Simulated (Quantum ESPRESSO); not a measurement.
# The crystal structure of RuAs₂

RuAs₂, orthorhombic, space group Pnnm (No. 58); a = 5.438 Å, b = 6.176 Å and c = 2.969 Å. Cell and atoms were relaxed with PBEsol in Quantum ESPRESSO.

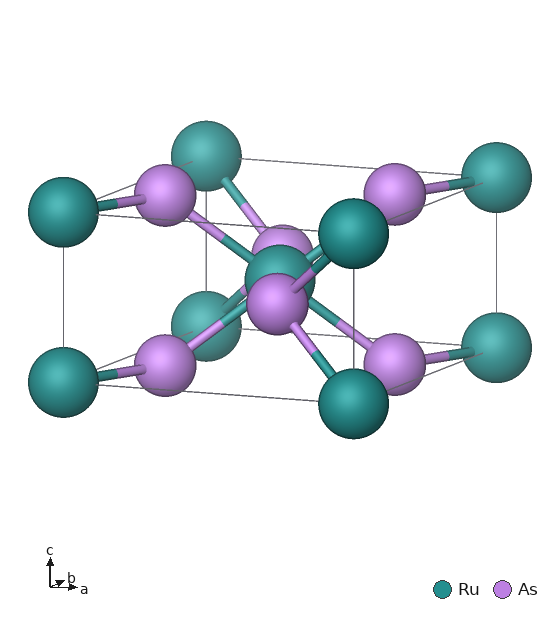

The picture shows more atoms than one cell owns: a corner is shared by eight cells, an edge by four and a face by two. That gives:

| element | place | drawn | share of each | atoms |
| --- | --- | --- | --- | --- |
| Ru | at a corner | 8 | 1/8 | 1 |
| Ru | inside | 1 | 1 | 1 |
| As | on a face | 4 | 1/2 | 2 |
| As | inside | 2 | 1 | 2 |

So the cell holds 2 Ru and 4 As, which is two formula units of RuAs₂.

Its volume is 99.70 Å³ and the atoms in it weigh 501.83 u, so the density is 501.83 × 1.6605 / 99.70 = 8.36 g/cm³.

Run time: 2.7 min on 4 MPI ranks of Arm Neoverse V2, shared host (Quantum ESPRESSO's pw.x, cell relaxation, PBEsol, As2Ru, 6 atoms, k-mesh 6×4×8, cutoff 612.3 eV).

[This study's Quantum ESPRESSO runs used version 7.5.]
